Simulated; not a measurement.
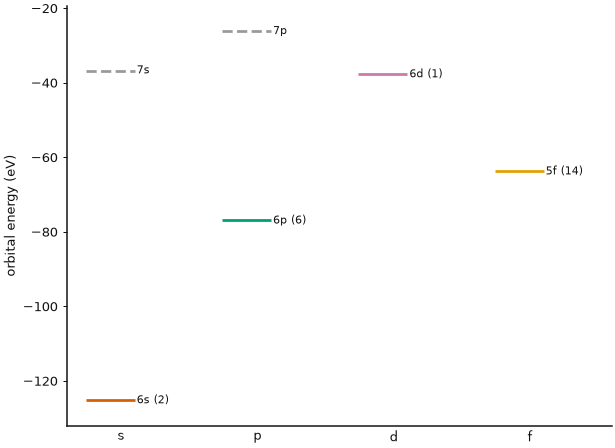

**Figure 1.** The outer levels are drawn by angular momentum (occupations in brackets, empty levels dashed). The highest occupied level is 6d at −37.7 eV. From the top down the occupied levels run 6d (−37.7 eV), 5f (−63.7 eV), 6p (−76.9 eV), 6s (−125.1 eV). The lowest empty level drawn is 7s at −36.7 eV.

# Db⁴⁺: atomic calculation

The Db⁴⁺ ion in the configuration [Rn] 5f14 6d1. Computed at this level: scalar-relativistic Kohn-Sham, r2SCAN, spin-unpolarised, spherical densities, finite nucleus (the in-house radial solver).

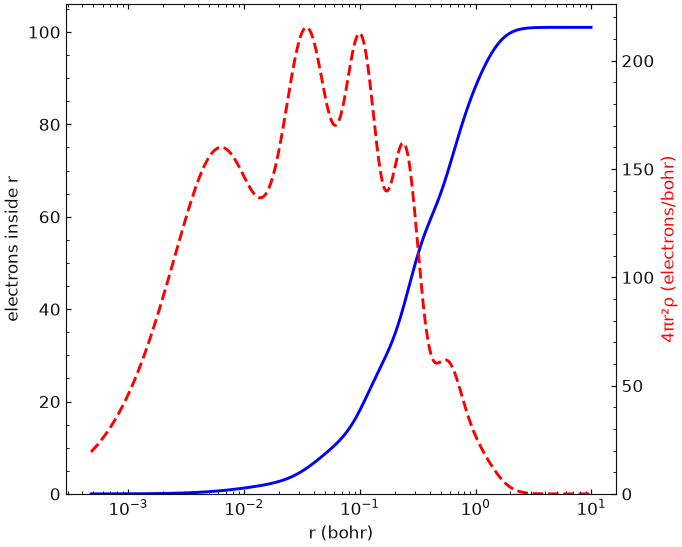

**Figure 2.** The number of electrons inside radius r (solid) and the radial density 4πr²ρ (dashed). The count levels off at 101 electrons. Half of them lie within 0.306 bohr, 90 % within 1.11 bohr and 99 % within 2.06 bohr. The radial density has minima at 0.0138, 0.0613, 0.171 and 0.464 bohr, where the count stands at 1.8, 10.6, 30.3 and 62.9; these part the shells that the density resolves.

Input and output of the run follow.

## Input
```
Z 105
configuration [Rn] 5f14 6d1 7s0 7p0
relativity scalar-relativistic
functional r2scan,r2scan
spin unpolarised
nucleus finite rms 5.9599 fm
c 137.035999084
```

Energies in input and log are in hartree, lengths in bohr (the nuclear radius in fm).

Launched within a batch (the task file carries these settings):
```bash
python <driver script> task.json out
```

## The program's output
```
1s      1   2.0000       -5947.33751423
2s      1   2.0000       -1176.48060458
2p      1   6.0000        -922.25386316
3s      1   2.0000        -310.97501158
3p      1   6.0000        -242.23048204
3d      1  10.0000        -194.45021495
4s      1   2.0000         -86.68196544
4p      1   6.0000         -64.31606897
4d      1  10.0000         -46.01758231
4f      1  14.0000         -28.15229483
5s      1   2.0000         -21.92524803
5p      1   6.0000         -14.69437134
5d      1  10.0000          -8.25445124
5f      1  14.0000          -2.34181757
6s      1   2.0000          -4.59844544
6p      1   6.0000          -2.82654169
6d      1   1.0000          -1.38420486
7s      1   0.0000          -1.34959928
7p      1   0.0000          -0.96228264
Etot -39450.169991510134
Ekin 49658.606267348434
Encl -102709.188295758
Eh 14202.509489809661
Exc -602.097452910239
err 9.130159109095303e-06
it 12
```

## Orbitals

| orbital | occupation | energy (eV) | ⟨r⟩ (bohr) | outer maximum (bohr) |
| --- | --- | --- | --- | --- |
| 1s | 2 | −161835.3 | 0.01105 | 0.00621 |
| 2s | 2 | −32013.7 | 0.04633 | 0.0388 |
| 2p | 6 | −25095.8 | 0.04520 | 0.0348 |
| 3s | 2 | −8462.1 | 0.1202 | 0.111 |
| 3p | 6 | −6591.4 | 0.1278 | 0.117 |
| 3d | 10 | −5291.3 | 0.1173 | 0.0969 |
| 4s | 2 | −2358.7 | 0.2571 | 0.246 |
| 4p | 6 | −1750.1 | 0.2832 | 0.270 |
| 4d | 10 | −1252.2 | 0.2925 | 0.273 |
| 4f | 14 | −766.063 | 0.2806 | 0.232 |
| 5s | 2 | −596.616 | 0.5173 | 0.497 |
| 5p | 6 | −399.854 | 0.5904 | 0.561 |
| 5d | 10 | −224.615 | 0.6751 | 0.621 |
| 6s | 2 | −125.130 | 1.110 | 1.02 |
| 6p | 6 | −76.914 | 1.380 | 1.24 |
| 5f | 14 | −63.724 | 0.8899 | 0.720 |
| 6d | 1 | −37.666 | 1.936 | 1.66 |
| 7s | 0 | −36.724 | 2.519 | 2.34 |
| 7p | 0 | −26.185 | 3.197 | 2.99 |

## Key numbers

```
                       quantity                      value
                        outcome                  converged
                   total energy        −39450.1700 hartree
                 kinetic energy         49658.6063 hartree
        electron–nucleus energy       −102709.1883 hartree
                 Hartree energy         14202.5095 hartree
    exchange–correlation energy        −602.097453 hartree
radius at density 0.001 e/bohr³                  3.24 bohr
                 SCF iterations                         12
                       hardware  1 CPU thread, shared host
```

Run time: the run behind this took 0.19 s on one thread (processor not recorded).
